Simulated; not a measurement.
**A Hubbard U under G0W0: ZnF2 (P4_2/mnm)**

Aim: G0W0 for ZnF2 (P4_2/mnm) as the U on Zn d of the start is raised.

Calculated with an electronic-structure code; G0W0 on a series of starts, plane waves, PAW.

### 1. Set-up

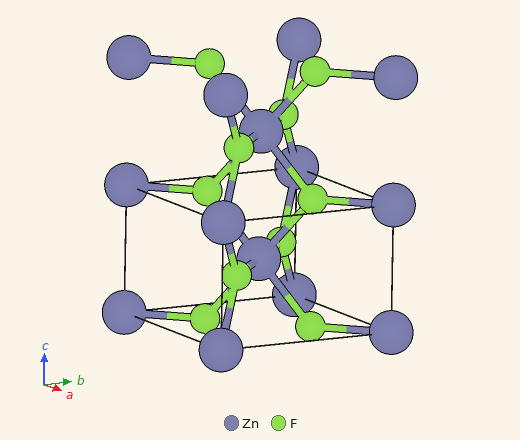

The starting structure, seen slightly off an axis (zinc blue, fluorine green). 1×1×2 cells are drawn. Some periodic images of atoms are drawn too.

The cell and positions come from the Crystallography Open Database and are kept as given unless a step says otherwise. The default PAW set here is soft_2. Its files were made with PBE.

### 2. Start LDA

G0W0 replaces the xc potential by the self-energy, built once from these orbitals. Only a window of levels is corrected, while the sums run over the empty bands that the input names.

This step: G0W0 on LDA, plane waves, PAW.

File input.yaml:

```yaml
crystal:
  lattice:
    - [4.7048, 0.0, 0.0]
    - [0.0, 4.7048, 0.0]
    - [0.0, 0.0, 3.1338]
  atoms:
    - { symbol: Zn, position: [0.0, 0.0, 0.0] }
    - { symbol: Zn, position: [0.5, 0.5, 0.5] }
    - { symbol: F, position: [0.3024, 0.3024, 0.0] }
    - { symbol: F, position: [0.1976, 0.8024, 0.5] }
    - { symbol: F, position: [0.6976, 0.6976, 0.0] }
    - { symbol: F, position: [0.8024, 0.1976, 0.5] }
kpoints:
  mp_grid: { grid: [4, 4, 4] }
hamiltonian:
  xc: lda
scf:
  occupations: { method: fixed }
gw:
  n_empty_bands: 289
  ecut_chi: 150
  qp_bands: [v2, c2]
  qp_kpoints: band_edges
  screening: { model: contour_deformation }
```

On the command line:

```sh
$ dft run input.yaml --threads 3 --pin off --max-ram 64512MiB --backend cuda --events-out ev --progress --plain --runs-dir out --devices 1 --max-vram 24GiB  # rebuilt from the run's record
```

Numbers of over 12 decimals in the logs are rounded to 6 here.

Log:

```text
GPUs: using 1 of 1 available (devices: 1).
Engine: dft, x86_64-unknown-linux-gnu
Pseudopotentials: kind: paw
Pseudopotential: Zn, paw, valence charge 12, recommended cutoff 420 eV (normal), Zn.paw
Pseudopotential: F, paw, valence charge 7, recommended cutoff 420 eV (normal), F.paw
Functional definition: SPW92
  exchange = slater_x
  correlation = pw_c
device memory: the entry about to start is reckoned to put 0.8 GiB on a device that reports 46.1 GiB free (of which the cap on the GPU budget leaves the run 24.0 GiB)
GPU FFT provider: cuFFT
GPU libraries: cuBLAS 13.8.2, cuFFT 12.4.0, cuSOLVER 12.3.4
Crystal: 6 atoms, lattice volume = 69.367 Å³
Basis set: ecut = 420 eV, 1379 PW (Γ)
Bands: 32, of which v1, the nominal top of the filled ones, is band 26 counted from 1 (25 counted from 0)
Symmetry: 16 space group operations
Space group: P42/mnm (ITA 136), of the structure as read, at distance tolerance 4.1e-5 Å
k-points: 18 of 64
Non-local potential: Zn, projectors of the file, l = 0: 2, l = 1: 2, l = 2: 3, l = 3: 1
Non-local potential: F, projectors of the file, l = 0: 2, l = 1: 2, l = 2: 1
PAW form: soft (Blöchl's): semilocal exchange-correlation on the pseudo side does not see the compensation charge
PAW frozen core: Zn, regenerated for the run's functional, and the local potential with it (the file was generated under x = pbe(κ = 0.804, μ = 0.219515), c = pbe(β = 0.066725))
PAW frozen core: F, regenerated for the run's functional, and the local potential with it (the file was generated under x = pbe(κ = 0.804, μ = 0.219515), c = pbe(β = 0.066725))
PAW one-centre angular grid: Zn, 590 points (default); XC on 64 Gauss nodes
PAW one-centre angular grid: F, 110 points (default); XC on 64 Gauss nodes
Initial density: superposition of atomic densities (neutral atoms: chi_scale 0, normalization atom), corrected by the library's trained network
Initial wavefunctions: pseudopotential atomic-orbital guess
GPU buffer pool allocated for 24576 grid points (all kernels)
GPU transforms: local potential and band sums: pruned to the plane-wave sphere, on 32×32×24
Functional: x = slater, c = lda
SCF iter   1: F=—  HF=-9670.290959 eV  |F-HF|=—  |Δ(HF+E_count)|=         —  Δρ=2.31e-2  dr2=2.49e-1  ethr=1.77e-3  ⟨swp⟩=5.1  Hψ=2149  notcnv=0  defer=68
preconditioner: auto → Resta (q_TF=auto, 2.600 Å⁻¹)  ε∞=5.2  [insulator: Δε(μ)=3.159 eV  Ē_g=15.772 eV  n_scr=18 (ndim 8)  ℏωp=32.2 eV  f_vac=0.119  ε∞_Penn≈5.2]
SCF iter   2: F=—  HF=-9670.217198 eV  |F-HF|=—  |Δ(HF+E_count)|=   7.38e-2  Δρ=4.72e-3  dr2=5.34e-3  ethr=4.79e-4  ⟨swp⟩=2.6  Hψ=1170  notcnv=0  defer=72
SCF iter   3: F=—  HF=-9670.216006 eV  |F-HF|=—  |Δ(HF+E_count)|=   1.19e-3  Δρ=2.43e-3  dr2=2.10e-3  ethr=1.03e-5  ⟨swp⟩=2.0  Hψ=576  notcnv=0  defer=72
SCF iter   4: F=—  HF=-9670.215412 eV  |F-HF|=—  |Δ(HF+E_count)|=   5.94e-4  Δρ=2.65e-4  dr2=2.64e-5  ethr=4.04e-6  ⟨swp⟩=2.8  Hψ=835  notcnv=0  defer=44
SCF iter   5: F=—  HF=-9670.215430 eV  |F-HF|=—  |Δ(HF+E_count)|=   1.78e-5  Δρ=1.40e-4  dr2=9.81e-6  ethr=5.07e-8  ⟨swp⟩=2.0  Hψ=936  notcnv=0  defer=36
SCF iter   6: F=—  HF=-9670.215424 eV  |F-HF|=—  |Δ(HF+E_count)|=   5.77e-6  Δρ=3.86e-5  dr2=7.79e-7  ethr=1.89e-8  ⟨swp⟩=2.0  Hψ=936  notcnv=0  defer=36
SCF iter   7: F=-9670.215424 eV  HF=-9670.215424 eV  |F-HF|=8.83e-9  |Δ(HF+E_count)|=   6.54e-8  Δρ=6.61e-6  dr2=4.50e-8  ethr=1.92e-10  ⟨swp⟩=7.6  Hψ=1919  notcnv=0
SCF 1 converged in 7 iterations: F = -9670.215424 eV  dr2 = 4.50e-8
[...]
device memory: the entry about to start is reckoned to put 0.9 GiB (of the 0.9 GiB reckoned in all, the device holds 0.1 GiB already) on a device that reports 46.0 GiB free (of which the cap on the GPU budget leaves the run 23.9 GiB)
NSCF: frozen V_eff on 18 k-points, pencils in batches of 32, up to order 128
[...]
device memory: the entry about to start is reckoned to put 4.2 GiB on a device that reports 46.1 GiB free (of which the cap on the GPU budget leaves the run 24.0 GiB)
NSCF: frozen V_eff on 18 k-points
G₀W₀ screening: q 1/18
[... further progress lines ...]
SCF converged after 7 iterations
Free energy (F): -9670.215424 eV
Harris-Foulkes:  -9670.215424 eV  (|F-HF|=8.83e-9)
Internal energy: -9670.215424 eV  (E = F + TS)
E sigma→0 (E₀):  -9670.215424 eV
Fermi energy:    3.270610 eV
--- Per-component energies (eV) ---
  E_band       = -125.262272
  E_kinetic    = 1080.829526
  E_local      = -5763.225554  (includes V_loc(G=0)·N_el)
  E_nonlocal   = 1556.941708
  E_hartree    = 2299.601878
  E_xc         = -577.086838
  E_vxc        = -503.776546  (∫ρ·V_xc dr)
  E_paw        = -4280.892856  (= ΣΔE_a)
  E_vpaw       = -1095.251524  (= ΣTr[D̂ρ^β])
  E_aug_tail   = 0.007295  (compensation charges beyond the density's cutoff)
  E_ewald      = -3989.957871
  E_core_change = 3.567290  (= ΣΔE_core)
  E_smearing   = -0.000000  (= −TS)
  E_closure    = -0.000000  (closes the sum)
  Σ components = -9670.215424   (vs F -9670.215424, Δ=0.00e0)
--- Band table (eV; the first three rows and the last of 18) ---
  k-point 0: bands = [... 22 lower, 2.1654, 2.9080, 2.9080, 3.2706, 6.6096, 12.4580, 12.6669, 12.6669, ... 2 higher]
  k-point 1: bands = [... 22 lower, 1.9032, 2.3569, 2.3569, 2.7997, 8.4333, 12.6200, 14.1555, 14.1555, ... 2 higher]
  k-point 2: bands = [... 22 lower, 1.9349, 1.9349, 1.9837, 1.9837, 11.3624, 11.3624, 14.9180, 14.9180, ... 2 higher]
  k-point 17: bands = [... 22 lower, 1.9872, 1.9872, 2.4717, 2.4717, 11.1674, 11.1674, 14.5073, 14.5073, ... 2 higher]
--- G₀W₀: contour deformation, 6 samples at zero and on the imaginary axis and 2 off it, 64 q-points, 289 empty bands' worth ---
  eigenvalues of the whole cell's RPA ε∞ on this k-mesh (on a slab, of 1 + 4πα/V) = 2.5550, 2.5550, 2.6894; static W/v taken at q = 0 is 0.381576
  bands read: the sum over 315 bands ends inside a degenerate multiplet in 11 slots, whose members it reads at an even weight; the widest, k=2: bands 315 to 316 (counted from 1) at 1/2 each
  gw.qp_kpoints: band_edges: 16 of 18 stored k-points solved, in 1 pass; an edge of the gap read off the rows below is read off those points alone
    valence top: of the k-points left out ik 16 came nearest to being solved in a further pass, in band 25 (counted from 1, as in the quasiparticle table): it holds the edge there only if its correction is more favourable than any solved in that band by at least 0.685 eV; those differ by 0.207 eV
    conduction bottom: of the k-points left out ik 16 came nearest to being solved in a further pass, in band 27 (counted from 1, as in the quasiparticle table): it holds the edge there only if its correction is more favourable than any solved in that band by at least 4.111 eV; those differ by 0.672 eV
    ik  band        ε_KS         Σx   Σc(E_QP)       V_xc       Z   E_QP_lin       E_QP  E_QP is
     0    25      2.9080   -42.0228     6.6694   -33.1750  0.7814     0.6657     0.7296  root
     0    26      3.2706   -43.9442     6.6910   -35.0285  0.7857     0.9829     1.0459  root
     0    27      6.6096    -9.9021    -3.8126   -15.2977  0.8568     8.2087     8.1926  root
     0    28     12.4580   -12.6130    -4.7953   -19.6404  0.8119    14.7673    14.6901  root
     1    25      2.3569   -40.9518     6.6442   -32.1156  0.7791     0.0966     0.1649  root
     1    26      2.7997   -43.4746     6.7225   -34.4634  0.7843     0.4376     0.5111  root
     1    27      8.4333   -12.1662    -3.6320   -17.5365  0.8415    10.1942    10.1715  root
     1    28     12.6200   -12.9288    -4.8256   -20.0623  0.8101    15.0106    14.9279  root
     2    25      1.9837   -42.4248     6.8128   -33.3127  0.7784    -0.3966    -0.3157  root
     2    26      1.9837   -42.4248     6.8128   -33.3127  0.7784    -0.3966    -0.3157  root
     2    27     11.3624   -12.7751    -4.2940   -19.1974  0.8226    13.5428    13.4906  root
     2    28     11.3624   -12.7751    -4.2940   -19.1974  0.8226    13.5428    13.4906  root
     3    25      2.8737   -41.8039     6.6524   -32.9821  0.7812     0.6406     0.7042  root
     3    26      3.1190   -43.3433     6.6688   -34.4753  0.7844     0.8573     0.9198  root
[...]
14    28     11.4818   -11.6536    -4.5971   -18.4103  0.8289    13.6949    13.6415  root
    15    25      2.8893   -42.0928     6.6796   -33.2224  0.7815     0.6337     0.6986  root
    15    26      2.8893   -42.0928     6.6796   -33.2224  0.7815     0.6337     0.6986  root
    15    27     10.1716   -13.2554    -4.0676   -19.3085  0.8278    12.1985    12.1572  root
    15    28     10.1716   -13.2554    -4.0676   -19.3085  0.8278    12.1985    12.1572  root
```

Elapsed: 10 s, on 1 × NVIDIA H100 80GB HBM3 (shared by 3 runs) with 3 threads of AMD EPYC 7R13 (Zen 3), shared host; peak memory 1.5 GiB.

This step gave:

* bands summed: 315
* RPA ε∞ on this mesh (eigenvalues): 2.555, 2.555, 2.689
* plane waves in the screening matrix: 291
* q-points in the mesh: 64
* G0W0 gap on the mesh: 7.094 eV
* k of the valence top: 0, -0.5, -0.5
* k of the conduction bottom: 0, 0, 0
* starting gap on the mesh: 3.339 eV
* Z at the valence top: 0.7842
* Z at the conduction bottom: 0.8568
* least direct G0W0 gap on the computed points: 7.147 eV

The gap on the mesh goes from 3.34 eV to 7.09 eV, a correction of +3.75 eV, though a band edge has moved to another state.

### 3. Start LDA+U(Zn-d,2)

A Hubbard term shifts the chosen shell in the start, and with it the screening and the orbitals.

This step: G0W0 on LDA+U, plane waves, PAW.

input.yaml: that of step 2 with these lines changed.

```diff
@@ -16,2 +16,3 @@
   xc: lda
+  hubbard: { sites: [{ species: Zn, l: d, u_eff: 2.0 }] }
 scf:
```

Log:

```text
Zn: projections on atomic orbitals take those of the free atom [Ar] 3d10 4s2, of charge +0.00 (hamiltonian.pseudopotentials.projection_atoms); the dataset's partial waves leave at most 6.8e-7 of an orbital's norm unspanned inside its sphere
F: projections on atomic orbitals take those of the free atom [He] 2s2 2p5, of charge +0.00 (hamiltonian.pseudopotentials.projection_atoms); the dataset's partial waves leave at most 1.6e-8 of an orbital's norm unspanned inside its sphere
GPUs: using 1 of 1 available (devices: 1).
[...]
GPU FFT provider: cuFFT
GPU libraries: cuBLAS 13.8.2, cuFFT 12.4.0, cuSOLVER 12.3.4
Crystal: 6 atoms, lattice volume = 69.367 Å³
Basis set: ecut = 420 eV, 1379 PW (Γ)
Bands: 32, of which v1, the nominal top of the filled ones, is band 26 counted from 1 (25 counted from 0)
Symmetry: 16 space group operations
[...]
k-points: 18 of 64
[...]
GPU buffer pool allocated for 24576 grid points (all kernels)
[...]
Occupation matrices written to <dir>
[...]
0    25      2.5810   -39.7600     6.2956   -31.6147  0.7828     0.6889     0.7312  root
     0    26      2.8736   -41.9924     6.3146   -33.8200  0.7879     0.9757     1.0157  root
     0    27      6.6105    -9.8879    -3.7997   -15.2904  0.8587     8.2294     8.2134  root
     0    28     12.4575   -12.5723    -4.7681   -19.6080  0.8153    14.8014    14.7251  root
     1    25      2.0767   -36.8071     6.1821   -28.8188  0.7775     0.2277     0.2706  root
     1    26      2.3833   -41.1930     6.2892   -33.0065  0.7867     0.4411     0.4860  root
     1    27      8.4335   -12.1395    -3.6203   -17.5209  0.8434    10.2172    10.1946  root
     1    28     12.6212   -12.9137    -4.7925   -20.0501  0.8132    15.0443    14.9651  root
[...]
15    25      2.5582   -39.8121     6.3020   -31.6506  0.7829     0.6558     0.6986  root
    15    26      2.5582   -39.8121     6.3020   -31.6506  0.7829     0.6558     0.6986  root
    15    27     10.1658   -13.1539    -4.0630   -19.2396  0.8302    12.2283    12.1885  root
    15    28     10.1658   -13.1539    -4.0630   -19.2396  0.8302    12.2283    12.1885  root
[key lines of the parts left out:]
SCF converged after 9 iterations
Free energy (F): -9670.195765 eV
Fermi energy:    2.881802 eV
```

Run time: 18 s. Hardware: 1 × NVIDIA H100 80GB HBM3 (shared by 3 runs) with 3 threads; peak memory 1.5 GiB; 27 s of CPU time.

Numbers from this step:

```
bands summed                                 : 315
RPA ε∞ on this mesh (eigenvalues)            : 2.529, 2.529, 2.664
plane waves in the screening matrix          : 291
q-points in the mesh                         : 64
G0W0 gap on the mesh                         : 7.111 eV
k of the valence top                         : 0, -0.5, -0.5
k of the conduction bottom                   : 0, 0, 0
starting gap on the mesh                     : 3.729 eV
Z at the valence top                         : 0.7859
Z at the conduction bottom                   : 0.8587
least direct G0W0 gap on the computed points : 7.198 eV
```

Against the run with 4×4×4 mesh, 289 empty bands, screening to 150 eV on LDA, the gap moves by +0.017 eV, while the start moved by +0.39 eV.

### 4. Start LDA+U(Zn-d,6)

input.yaml: that of step 3 with these lines changed.

```diff
@@ -16,3 +16,3 @@
   xc: lda
-  hubbard: { sites: [{ species: Zn, l: d, u_eff: 2.0 }] }
+  hubbard: { sites: [{ species: Zn, l: d, u_eff: 6.0 }] }
 scf:
```

Log:

```text
[...]
GPUs: using 1 of 1 available (devices: 1).
[...]
GPU FFT provider: cuFFT
GPU libraries: cuBLAS 13.8.2, cuFFT 12.4.0, cuSOLVER 12.3.4
Crystal: 6 atoms, lattice volume = 69.367 Å³
Basis set: ecut = 420 eV, 1379 PW (Γ)
Bands: 32, of which v1, the nominal top of the filled ones, is band 26 counted from 1 (25 counted from 0)
Symmetry: 16 space group operations
[...]
k-points: 18 of 64
[...]
2    28     11.3658   -12.7459    -4.2315   -19.1769  0.8284    13.6145    13.5653  root
[...]
16    25      2.0044   -34.3724     5.9402   -26.7905  0.7772     0.3287     0.3628  root
    16    26      2.0044   -34.3724     5.9402   -26.7905  0.7772     0.3287     0.3628  root
    16    27     10.7186   -12.3843    -4.2895   -18.8293  0.8342    12.9191    12.8740  root
    16    28     10.7186   -12.3843    -4.2895   -18.8293  0.8342    12.9191    12.8740  root
[key lines of the parts left out:]
SCF converged after 9 iterations
Free energy (F): -9670.162788 eV
Fermi energy:    2.452523 eV
```

It took 24 s on 1 × NVIDIA H100 80GB HBM3 (shared by 3 runs) with 3 threads; peak memory 1.5 GiB.

This step gave:

```
bands summed                                 : 315
RPA ε∞ on this mesh (eigenvalues)            : 2.492, 2.492, 2.627
plane waves in the screening matrix          : 291
G0W0 gap on the mesh                         : 7.263 eV
k of the valence top                         : 0, -0.5, -0.5
k of the conduction bottom                   : 0, 0, 0
starting gap on the mesh                     : 4.160 eV
least direct G0W0 gap on the computed points : 7.388 eV
```

Against the run with 4×4×4 mesh, 289 empty bands, screening to 150 eV on LDA+U(Zn-d,2), the gap moves by +0.15 eV, while the start moved by +0.43 eV.

### 5. Start LDA+U(Zn-d,8)

input.yaml: that of step 4 with these lines changed.

```diff
@@ -16,3 +16,3 @@
   xc: lda
-  hubbard: { sites: [{ species: Zn, l: d, u_eff: 6.0 }] }
+  hubbard: { sites: [{ species: Zn, l: d, u_eff: 8.0 }] }
 scf:
```

Log:

```text
[...]
GPUs: using 1 of 1 available (devices: 1).
[...]
GPU FFT provider: cuFFT
GPU libraries: cuBLAS 13.8.2, cuFFT 12.4.0, cuSOLVER 12.3.4
Crystal: 6 atoms, lattice volume = 69.367 Å³
Basis set: ecut = 420 eV, 1379 PW (Γ)
Bands: 32, of which v1, the nominal top of the filled ones, is band 26 counted from 1 (25 counted from 0)
Symmetry: 16 space group operations
[...]
k-points: 18 of 64
[...]
1    28     12.6240   -12.8805    -4.7263   -20.0225  0.8188    15.1161    15.0396  root
[...]
16    25      1.9381   -33.6799     5.8956   -26.1474  0.7769     0.2674     0.3012  root
    16    26      1.9381   -33.6799     5.8956   -26.1474  0.7769     0.2674     0.3012  root
    16    27     10.7181   -12.3623    -4.2777   -18.8140  0.8354    12.9371    12.8922  root
    16    28     10.7181   -12.3623    -4.2777   -18.8140  0.8354    12.9371    12.8922  root
[key lines of the parts left out:]
SCF converged after 9 iterations
Free energy (F): -9670.148716 eV
Fermi energy:    2.315775 eV
```

Run time: 26 s. Hardware: 1 × NVIDIA H100 80GB HBM3 (shared by 3 runs) with 3 threads; peak memory 1.5 GiB; 40 s of CPU time.

Numbers from this step:

```yaml
bands_summed: 315
rpa_eps_infinity_on_this_mesh_eigenvalues: 2.478, 2.478, 2.613
plane_waves_in_the_screening_matrix: 291
g0w0_gap_on_the_mesh: 7.367 eV
k_of_the_valence_top: 0, -0.5, -0.5
k_of_the_conduction_bottom: 0, 0, 0
starting_gap_on_the_mesh: 4.297 eV
least_direct_g0w0_gap_on_the_computed_points: 7.511 eV
```

Against the run with 4×4×4 mesh, 289 empty bands, screening to 150 eV on LDA+U(Zn-d,6), the gap moves by +0.10 eV, while the start moved by +0.14 eV.

### 6. The series

All with 4×4×4 mesh, 289 empty bands, screening to 150 eV. Times are wall times on 1 × NVIDIA H100 80GB HBM3 (shared by 3 runs) with 3 threads of AMD EPYC 7R13 (Zen 3), shared host, good to a factor of about two.

| U on Zn d (eV) | starting gap (eV) | G0W0 gap (eV) | shift (eV) | mean RPA ε∞ | time |
| --- | --- | --- | --- | --- | --- |
| 0 | 3.34 | 7.09 | +3.75 | 2.60 | 10 s |
| 2 | 3.73 | 7.11 | +3.38 | 2.57 | 18 s |
| 6 | 4.16 | 7.26 | +3.10 | 2.54 | 24 s |
| 8 | 4.30 | 7.37 | +3.07 | 2.52 | 26 s |

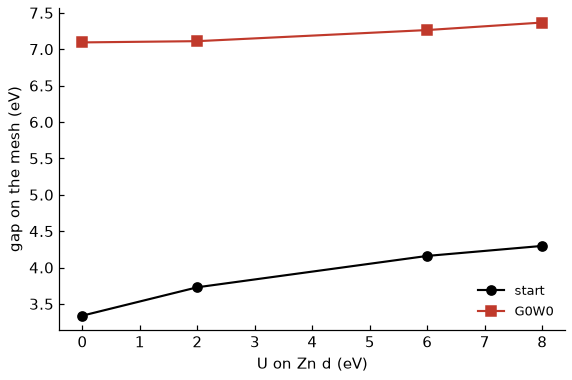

Starting and G0W0 gaps against the U on Zn d.

### 7. What came out

```
LDA           : start 3.34 eV, G0W0 7.09 eV
LDA+U(Zn-d,2) : start 3.73 eV, G0W0 7.11 eV
LDA+U(Zn-d,6) : start 4.16 eV, G0W0 7.26 eV
LDA+U(Zn-d,8) : start 4.30 eV, G0W0 7.37 eV
known limits  : not at the basis limit; d shell near the gap, gap tends to lie low; coarse k mesh
```

What this shows: From 0 to 8 eV the starting gap changes by +0.96 eV and the G0W0 gap by +0.27 eV, while the mean ε∞ goes from 2.60 to 2.52. The correction stays positive over the whole series, so no start here reproduces itself. Bands and cutoff are finite, so the gap is not at the basis limit. The miss can reach some tenths of an eV and take either sign; the mesh is an error of its own. The 4×4×4 mesh is coarse for this cell (its supercell is 13 Å along the shortest edge). The RPA ε∞ on it, from the LDA start, is 2.55 and 2.69; such meshes misread the long-range screening, most where the gap is narrow. A d shell, filled or nearly so, lies near the gap. One-shot GW converges very slowly in bands there, not always from below, and on a semilocal start the gap tends to come out low; starts rich in exact exchange can overshoot instead.

[Paths, hosts, dates, memory and timing lines, banners, echoed tables and standing remarks are left out of the program output.]

[Logs are printed without paths, hosts, clocks, repeated set-up lines and the standing remarks that a program may print on its own settings, such as how far it seeks lower states.]

[Runs of the session that timed out or met a known fault of the program may be left out.]

[Cells called generated may have been cut or substituted from an entry of the Crystallography Open Database or the Materials Project.]

[Hosts, paths, dates, database ids (printed as entryN), source tags and the programs' standing remarks are cut or masked in the printed files.]
